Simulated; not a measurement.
# LiPH₂ (triplet): correlated methods under varied settings at distance P1–H4 = 2.000 Å

What do other methods and options give for LiPH₂ (triplet) at this geometry, and how long do they take?

Program: an electronic-structure code, Gaussian basis. Level of theory: the settings change from run to run. These are calculated values, not measurements.

44 further runs of the same task are left out: 23 for a known fault of the program, 18 that didn't finish, 3 set aside as unsound or not needed.

**1. What is computed**

The geometry derives from a PBE0/def2-TZVP stationary point (not a proven minimum). One bond is set to the value named and the two fragments are kept rigid.

4 atoms, charge 0, spin multiplicity 3.

Atoms are counted from 1 here; the program's logs count them from 0.

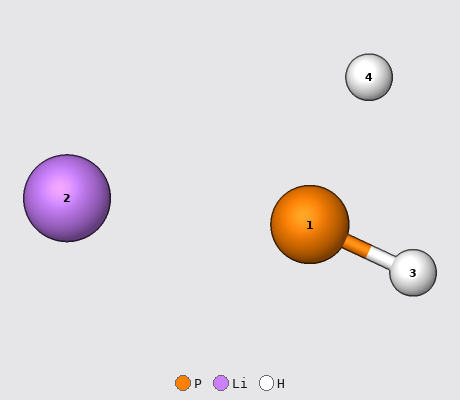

The structure; phosphorus orange, lithium purple, hydrogen white; atoms are numbered from 1 in the order of the file.

Geometry (Å):

```xyz
4
H2LiP
P     0.0000    0.0414    0.4849
Li    0.0000    0.0129   -2.5815
H     0.0000    0.5183    1.8328
H     0.0000   -1.8786    1.0450
```

**2. HF/6-31++G****

File in.yaml:

```yaml
crystal:
  periodic: [false, false, false]
  atoms:
    - {symbol: P, position_ang: [0.000000, 0.041365, 0.484857]}
    - {symbol: Li, position_ang: [0.000000, 0.012936, -2.581547]}
    - {symbol: H, position_ang: [0.000000, 0.518346, 1.832783]}
    - {symbol: H, position_ang: [0.000000, -1.878579, 1.045047]}
basis:
  gaussian: {orbitals: "6-31++G**"}
magnetization: {spin_polarized: false, initial_magnetization: 2}
hamiltonian: {xc: hf}
output: {orbitals: {seedname: orbitals}}
```

Command:

```sh
$ dft run in.yaml --threads 1 --pin off --events-out ev --progress --plain --max-ram 2393MiB
```

The log of the run:

```text
Functional definition: HF
  name "HF"
  cite "Fock, Z. Phys. 61, 126 (1930) doi:10.1007/BF01340294"
  parent pbe
  exchange = exact_x
  correlation = 0
583 factors; their error is unknown
mean field evaluation 1: about -9501.3747 eV, gradient 6.2e0 eV
mean field evaluation 2: about -9501.9104 eV, gradient 2.7e0 eV
mean field evaluation 4: about -9502.1709 eV, gradient 4.3e-1 eV
mean field evaluation 8: about -9502.5103 eV, gradient 2.7e-1 eV
mean field evaluation 16: about -9500.7779 eV, gradient 6.6e0 eV
mean field evaluation 32: about -9501.6799 eV, gradient 1.7e0 eV
mean field evaluation 64: about -9500.4256 eV, gradient 3.0e0 eV
mean field -9502.51050301 eV, -349.2108199527 hartree, gradient 1.8e-5 eV, S^2 2.000000; 2 other end points of the search recorded, 0 dependent functions left out
reference -9502.51050301 eV, -349.2108199527 hartree; 11, 9 occupied and 43, 45 virtual orbitals, 583 factors
Total energy: -9502.51050301 eV, -349.2108199527 hartree
```

Wall time 0.51 s (1 thread of Intel Xeon at 2.60GHz, shared host).

**3. BCCD on UHF/6-31G***

in.yaml, as its differences from that of step 2:

```diff
@@ -8,5 +8,4 @@
 basis:
-  gaussian: {orbitals: "6-31++G**"}
-magnetization: {spin_polarized: false, initial_magnetization: 2}
-hamiltonian: {xc: hf}
-output: {orbitals: {seedname: orbitals}}
+  gaussian: {orbitals: "6-31G*"}
+magnetization: {spin_polarized: true, initial_magnetization: 2}
+correlation: {method: bccd, electrons: valence}
```

The command is unchanged.

The log of the run, shortened:

```text
Functional definition: HF
  name "HF"
  cite "Fock, Z. Phys. 61, 126 (1930) doi:10.1007/BF01340294"
  parent pbe
[...]
370 factors; integrals over basis functions are off by at most 8.9e-4 eV
[...]
mean field -9502.68502518 eV, -349.2172335242 hartree, gradient 5.1e-6 eV, S^2 2.365280; 10 other end points of the search recorded, 0 dependent functions left out
determinant -9502.68502518 eV, -349.2172335242 hartree, with singles and doubles -9506.01331309 eV, -349.3395458488 hartree
determinant -9501.18779450 eV, -349.1622113116 hartree, with singles and doubles -9504.48388797 eV, -349.2833405122 hartree
determinant -9501.01983822 eV, -349.1560390322 hartree, with singles and doubles -9504.38187551 eV, -349.2795916235 hartree
determinant -9500.93482219 eV, -349.1529147507 hartree, with singles and doubles -9504.25801458 eV, -349.2750398184 hartree
determinant -9500.11630753 eV, -349.1228348916 hartree, with singles and doubles -9503.23284215 eV, -349.2373654263 hartree
determinant -9499.90595056 eV, -349.1151044154 hartree, with singles and doubles -9503.51482473 eV, -349.2477280951 hartree
determinant -9499.85412752 eV, -349.1131999541 hartree, with singles and doubles -9503.05281510 eV, -349.2307495545 hartree
5 core orbitals not correlated: weight in the atoms' cores, before any rotation towards them, 1.000 or more for the frozen orbitals, at most 0.000 for the correlated occupied ones
reference -9502.68502518 eV, -349.2172335242 hartree; 6, 4 occupied and 27, 29 virtual orbitals, 370 factors
second order -2.31317433 eV of doubles, -0.00000000 eV of singles
cycle   1  -3.39371483 eV  change   -1.2e-1 eV  update   3.6e-2
[...]
cycle  13  -3.34802752 eV  change    9.4e-7 eV  update   7.3e-6
Total energy: -9506.03305270 eV, -349.3402712661 hartree
```

It took 5 s on 1 thread of Intel Xeon at 2.60GHz, shared host.

From the report: ⟨S²⟩ of the determinant 2.365 (pure triplet: 2.00); correlation -3.3480 eV; largest double amplitude 0.09.

**4. HF/6-31G**

in.yaml, as its differences from that of step 3:

```diff
@@ -8,4 +8,6 @@
 basis:
-  gaussian: {orbitals: "6-31G*"}
+  gaussian: {orbitals: 6-31G}
 magnetization: {spin_polarized: true, initial_magnetization: 2}
-correlation: {method: bccd, electrons: valence}
+hamiltonian: {xc: hf}
+scf: {lower_state_search: full}
+output: {orbitals: {seedname: orbitals}}
```

Launched as before.

The log of the run, shortened:

```text
Functional definition: HF
  name "HF"
  cite "Fock, Z. Phys. 61, 126 (1930) doi:10.1007/BF01340294"
  parent pbe
[...]
330 factors; integrals over basis functions are off by at most 2.5e-4 eV
[...]
mean field -9502.03483905 eV, -349.1933396245 hartree, gradient 4.1e-5 eV, S^2 2.383059; 10 other end points of the search recorded, 0 dependent functions left out
reference -9502.03483905 eV, -349.1933396245 hartree; 11, 9 occupied and 15, 17 virtual orbitals, 330 factors
Total energy: -9502.03483905 eV, -349.1933396245 hartree
```

Run time: 0.57 s. Hardware: 1 thread of Intel Xeon at 2.60GHz, shared host.

From the report: ⟨S²⟩ of the determinant 2.383 (pure triplet: 2.00).

**5. CCSD(T) on ROHF/def2-mTZVP**

File in.yaml:

```yaml
crystal:
  periodic: [false, false, false]
  atoms:
    - {symbol: P, position_ang: [0.000000, 0.041365, 0.484857]}
    - {symbol: Li, position_ang: [0.000000, 0.012936, -2.581547]}
    - {symbol: H, position_ang: [0.000000, 0.518346, 1.832783]}
    - {symbol: H, position_ang: [0.000000, -1.878579, 1.045047]}
basis:
  gaussian: {orbitals: def2-mTZVP}
magnetization: {spin_polarized: false, initial_magnetization: 2}
correlation: {method: ccsd_t, electrons: all, diis_vectors: 2}
accuracy: high
```

Launched as before.

The log of the run, shortened:

```text
Functional definition: HF
  name "HF"
  cite "Fock, Z. Phys. 61, 126 (1930) doi:10.1007/BF01340294"
  parent pbe
[...]
649 factors; integrals over basis functions are off by at most 8.2e-9 eV
[...]
mean field -9502.95408732 eV, -349.2271213755 hartree, gradient 8.7e-8 eV, S^2 2.000000; 3 other end points of the search recorded, 0 dependent functions left out
[...]
determinant -9502.95408732 eV, -349.2271213755 hartree, with singles and doubles -9507.88531418 eV, -349.4083406200 hartree
determinant -9501.54116953 eV, -349.1751976043 hartree, with singles and doubles -9506.28460603 eV, -349.3495156804 hartree
determinant -9500.59811186 eV, -349.1405408740 hartree, with singles and doubles -9505.13325608 eV, -349.3072043503 hartree
determinant -9499.82311751 eV, -349.1120603571 hartree, with singles and doubles -9504.73774305 eV, -349.2926695144 hartree
reference -9502.95408732 eV, -349.2271213755 hartree; 11, 9 occupied and 25, 27 virtual orbitals, 649 factors
second order -3.94100089 eV of doubles, -0.06950590 eV of singles
cycle   1  -4.93089812 eV  change    3.3e-4 eV  update   1.1e-3
[...]
cycle  33  -4.93116853 eV  change  -6.5e-10 eV  update   1.2e-9
perturbative correction -0.14086750 eV, -0.0051767853 hartree
Total energy: -9508.02612335 eV, -349.4135152616 hartree
```

Run time: 4.6 s. Hardware: 1 thread of Intel Xeon at 2.60GHz, shared host.

From the report: correlation -5.0720 eV; T1 0.017; largest double amplitude 0.15.

**6. NEVPT2(2,4)/6-31G**

in.yaml, as its differences from that of step 5:

```diff
@@ -8,5 +8,5 @@
 basis:
-  gaussian: {orbitals: def2-mTZVP}
+  gaussian: {orbitals: 6-31G}
 magnetization: {spin_polarized: false, initial_magnetization: 2}
-correlation: {method: ccsd_t, electrons: all, diis_vectors: 2}
-accuracy: high
+correlation: {method: sc_nevpt2, electrons: all, active_space: {window: {electrons: 2, orbitals: 4}}}
+scf: {lower_state_search: off}
```

Launched as before.

The log of the run, shortened:

```text
Functional definition: HF
  name "HF"
  cite "Fock, Z. Phys. 61, 126 (1930) doi:10.1007/BF01340294"
  parent pbe
[...]
330 factors; integrals over basis functions are off by at most 2.5e-4 eV
[...]
mean field -9501.74729818 eV, -349.1827726924 hartree, gradient 3.0e-6 eV, S^2 2.000000; 0 other end points of the search recorded, 0 dependent functions left out
reference -9501.74729818 eV, -349.1827726924 hartree; 11, 9 occupied and 15, 17 virtual orbitals, 330 factors
state -9501.75345808 eV, -349.1829990647 hartree
state -9501.75345808 eV, -349.1829990647 hartree; corrected -9503.50307228 eV, -349.2472962007 hartree
Total energy: -9503.50307228 eV, -349.2472962007 hartree
Checks for a lower state left out: stability, starts, cluster_reference, orbital_swaps, neighbouring_geometries, increment
```

It took 0.33 s on 1 thread of Intel Xeon at 2.60GHz, shared host.

From the report: 8 determinants; active occupations 1.00, 1.00, 0.00, 0.00.

**7. NEVPT2(10,7)/cc-pVDZ**

in.yaml, as its differences from that of step 6:

```diff
@@ -8,5 +8,6 @@
 basis:
-  gaussian: {orbitals: 6-31G}
+  gaussian: {orbitals: cc-pVDZ}
 magnetization: {spin_polarized: false, initial_magnetization: 2}
-correlation: {method: sc_nevpt2, electrons: all, active_space: {window: {electrons: 2, orbitals: 4}}}
-scf: {lower_state_search: off}
+hamiltonian: {pseudopotentials: {relativity: scalar}}
+correlation: {method: sc_nevpt2, electrons: valence, active_space: {window: {electrons: 10, orbitals: 7}}}
+output: {forces: true}
```

Same command.

The log of the run, shortened:

```text
Functional definition: HF
  name "HF"
  cite "Fock, Z. Phys. 61, 126 (1930) doi:10.1007/BF01340294"
  parent pbe
[...]
412 factors; integrals over basis functions are off by at most 1.2e-3 eV
[...]
mean field -9522.95321775 eV, -349.9620758630 hartree, gradient 3.2e-6 eV, S^2 2.000000; 2 other end points of the search recorded, 0 dependent functions left out
reference -9522.95321775 eV, -349.9620758630 hartree; 11, 9 occupied and 31, 33 virtual orbitals, 412 factors
state -9523.92853230 eV, -349.9979180115 hartree
state -9523.92853230 eV, -349.9979180115 hartree; corrected -9526.29829001 eV, -350.0850050009 hartree
[...]
WARN: the results are in doubt because close orbitals or states may skew the forces
Total energy: -9526.29829001 eV, -350.0850050009 hartree
Relativity: scalar
Atom 0 at     0.000000     0.041365     0.484857 Å, force    -0.000000    -2.801110     0.855535 eV/Å
Atom 1 at     0.000000     0.012936    -2.581547 Å, force     0.000000     0.012359    -0.100715 eV/Å
Atom 2 at     0.000000     0.518346     1.832783 Å, force     0.000000    -0.066315     0.008353 eV/Å
Atom 3 at     0.000000    -1.878579     1.045047 Å, force    -0.000000     2.855067    -0.763173 eV/Å
Dipole moment:     0.000000     0.102281     0.611638 e Å
In doubt: close orbitals or states may skew the forces
```

Run time: 1 s. Hardware: 1 thread of Intel Xeon at 2.60GHz, shared host.

From the report: 180 determinants; active occupations 2.00, 2.00, 2.00, 1.88, 1.00, 1.00, 0.12. Mind the lines of doubt at the end of the log.

**8. BCCD/STO-3G**

File in.yaml:

```yaml
crystal:
  periodic: [false, false, false]
  atoms:
    - {symbol: P, position_ang: [0.000000, 0.041365, 0.484857]}
    - {symbol: Li, position_ang: [0.000000, 0.012936, -2.581547]}
    - {symbol: H, position_ang: [0.000000, 0.518346, 1.832783]}
    - {symbol: H, position_ang: [0.000000, -1.878579, 1.045047]}
basis:
  gaussian: {orbitals: STO-3G}
magnetization: {spin_polarized: true, initial_magnetization: 2}
hamiltonian: {xc: {name: r2SCAN}}
correlation: {method: bccd, electrons: outside_noble_gas}
accuracy: high
```

Same command.

The log of the run, shortened:

```text
Functional definition: r2SCAN
  name "r2SCAN"
  cite "Furness, Kaplan, Ning, Perdew & Sun, J. Phys. Chem. Lett. 11, 8208 (2020) doi:10.1021/acs.jpclett.0c02405"
  cite "Furness, Kaplan, Ning, Perdew & Sun, J. Phys. Chem. Lett. 11, 9248 (2020) doi:10.1021/acs.jpclett.0c03077"
  parent r2scan
[...]
259 factors; integrals over basis functions are off by at most 1.2e-8 eV
[...]
mean field -9412.40606889 eV, -345.8995430736 hartree, gradient 8.2e-8 eV, S^2 2.036544; 0 other end points of the search recorded, 0 dependent functions left out
6 core orbitals not correlated: weight in the atoms' cores, before any rotation towards them, 0.999 or more for the frozen orbitals, at most 0.000 for the correlated occupied ones
reference -9394.69254072 eV, -345.2485829200 hartree; 5, 3 occupied and 5, 7 virtual orbitals, 259 factors
second order -1.39037712 eV of doubles, -0.10372258 eV of singles
cycle   1  -1.98193461 eV  change   -4.8e-1 eV  update   8.1e-2
[...]
cycle  33  -2.36700135 eV  change  -4.2e-11 eV  update  7.7e-10
Total energy: -9397.05954206 eV, -345.3355686151 hartree
```

Run time: 4.7 s. Hardware: 1 thread of Intel Xeon at 2.60GHz, shared host; peak memory 0.25 GiB.

From the report: ⟨S²⟩ of the determinant 2.037 (pure triplet: 2.00); correlation -2.3670 eV; largest double amplitude 0.14.

**9. BCCD(T) on UHF/def2-mTZVP**

in.yaml, as its differences from that of step 8:

```diff
@@ -8,6 +8,5 @@
 basis:
-  gaussian: {orbitals: STO-3G}
+  gaussian: {orbitals: def2-mTZVP}
 magnetization: {spin_polarized: true, initial_magnetization: 2}
-hamiltonian: {xc: {name: r2SCAN}}
-correlation: {method: bccd, electrons: outside_noble_gas}
-accuracy: high
+correlation: {method: bccd_t, electrons: all, diis_vectors: 4}
+scf: {lower_state_search: light}
```

Launched as before.

The log of the run, shortened:

```text
Functional definition: HF
  name "HF"
  cite "Fock, Z. Phys. 61, 126 (1930) doi:10.1007/BF01340294"
  parent pbe
[...]
348 factors; integrals over basis functions are off by at most 8.3e-4 eV
[...]
mean field -9503.26886438 eV, -349.2386892190 hartree, gradient 3.7e-6 eV, S^2 2.368889; 11 other end points of the search recorded, 0 dependent functions left out
determinant -9503.26886438 eV, -349.2386892190 hartree, with singles and doubles -9507.86793885 eV, -349.4077020885 hartree
determinant -9501.77012107 eV, -349.1836114181 hartree, with singles and doubles -9506.27808074 eV, -349.3492758803 hartree
determinant -9500.48264027 eV, -349.1362973714 hartree, with singles and doubles -9504.96301805 eV, -349.3009482179 hartree
determinant -9500.48197792 eV, -349.1362730306 hartree, with singles and doubles -9504.99830176 eV, -349.3022448703 hartree
determinant -9500.37750710 eV, -349.1324337988 hartree, with singles and doubles -9504.25831709 eV, -349.2750509354 hartree
determinant -9500.13704579 eV, -349.1235970085 hartree, with singles and doubles -9504.72149914 eV, -349.2920725618 hartree
determinant -9499.87451362 eV, -349.1139491293 hartree, with singles and doubles -9504.35211884 eV, -349.2784980861 hartree
reference -9503.26886438 eV, -349.2386892190 hartree; 11, 9 occupied and 25, 27 virtual orbitals, 348 factors
second order -3.53781260 eV of doubles, -0.00000000 eV of singles
cycle   1  -4.66042290 eV  change   -6.1e-2 eV  update   3.5e-2
[...]
cycle  16  -4.61134371 eV  change   -5.3e-6 eV  update   5.8e-6
perturbative correction -0.14486362 eV, -0.0053236398 hartree
Total energy: -9508.02507171 eV, -349.4134766145 hartree
```

It took 7.5 s on 1 thread of Intel Xeon at 2.60GHz, shared host.

From the report: ⟨S²⟩ of the determinant 2.369 (pure triplet: 2.00); correlation -4.7562 eV; largest double amplitude 0.15.

**10. CCSDT(Q)/def2-SVP**

File in.yaml:

```yaml
crystal:
  periodic: [false, false, false]
  atoms:
    - {symbol: P, position_ang: [0.000000, 0.041365, 0.484857]}
    - {symbol: Li, position_ang: [0.000000, 0.012936, -2.581547]}
    - {symbol: H, position_ang: [0.000000, 0.518346, 1.832783]}
    - {symbol: H, position_ang: [0.000000, -1.878579, 1.045047]}
basis:
  gaussian: {orbitals: def2-SVP}
magnetization: {spin_polarized: false, initial_magnetization: 2}
hamiltonian: {xc: {name: PBE0}}
correlation: {method: ccsdt_q, electrons: valence}
```

Same command.

The log of the run, shortened:

```text
Functional definition: PBE0
  name "PBE0"
  cite "Adamo & Barone, J. Chem. Phys. 110, 6158 (1999) doi:10.1063/1.478522"
  cite "Perdew, Burke & Ernzerhof, Phys. Rev. Lett. 77, 3865 (1996) doi:10.1103/PhysRevLett.77.3865"
  parent pbe
[...]
664 factors; integrals over basis functions are off by at most 2.4e-7 eV
[...]
mean field -9514.93862308 eV, -349.6675449411 hartree, gradient 3.4e-6 eV, S^2 2.000000; 5 other end points of the search recorded, 0 dependent functions left out
[...]
5 core orbitals not correlated: weight in the atoms' cores, before any rotation towards them, 1.000 or more for the frozen orbitals, at most 0.000 for the correlated occupied ones
reference -9499.61682142 eV, -349.1044791157 hartree; 6, 4 occupied and 26, 28 virtual orbitals, 664 factors
second order -3.37333864 eV of doubles, -0.23051780 eV of singles
cycle   1  -4.06471249 eV  change   -4.7e-1 eV  update   7.8e-2
[...]
cycle  20  -4.53132990 eV  change    3.8e-7 eV  update   7.9e-7
perturbative correction -0.00550454 eV, -0.0002022880 hartree
Total energy: -9504.15365585 eV, -349.2712047059 hartree
```

Run time: 16 s. Hardware: 1 thread of Intel Xeon at 2.60GHz, shared host; peak memory 0.31 GiB.

From the report: correlation -4.5368 eV; T1 0.051; largest double amplitude 0.17. The orbitals are Kohn-Sham ones, so correlation energy and T1 don't compare with those on Hartree-Fock orbitals.

**11. All runs side by side**

Where basis and cores are those of an earlier FCI/6-31G run (-9504.1438 eV), and the state is the same kind, the miss against it is given. † marks a result that the program doubts.

```tsv
level	correlated	functions	energy (eV)	from FCI (meV)	time
HF/6-31++G**		54	-9502.5105		0.51 s
BCCD on UHF/6-31G*	valence	38	-9506.0331		5 s
HF/6-31G		26	-9502.0348	2108.9	0.57 s
CCSD(T) on ROHF/def2-mTZVP	all	36	-9508.0261		4.6 s
NEVPT2(2,4)/6-31G	all	26	-9503.5031		0.33 s
NEVPT2(10,7)/cc-pVDZ (relativity set) †	valence	42	-9526.2983		1 s
BCCD/STO-3G (on r2SCAN orbitals)	outside noble gas	16	-9397.0595		4.7 s
BCCD(T) on UHF/def2-mTZVP	all	36	-9508.0251		7.5 s
CCSDT(Q)/def2-SVP (on PBE0 orbitals)	valence	37	-9504.1537		16 s
```

**12. Summary of results**

| quantity | value |
| --- | --- |
| runs | 9 |
| quickest | NEVPT2(2,4)/6-31G, 0.33 s |
| slowest | CCSDT(Q)/def2-SVP (on PBE0 orbitals), 16 s |

**Reading.** Total energies in different bases, with other cores or another treatment of relativity can't be set against each other. CCSDT(Q)/def2-SVP (on PBE0 orbitals) took 47 times as long as NEVPT2(2,4)/6-31G; the jobs differ in more than the method. Hartree-Fock, CASSCF and CASCI lack dynamic correlation by design.
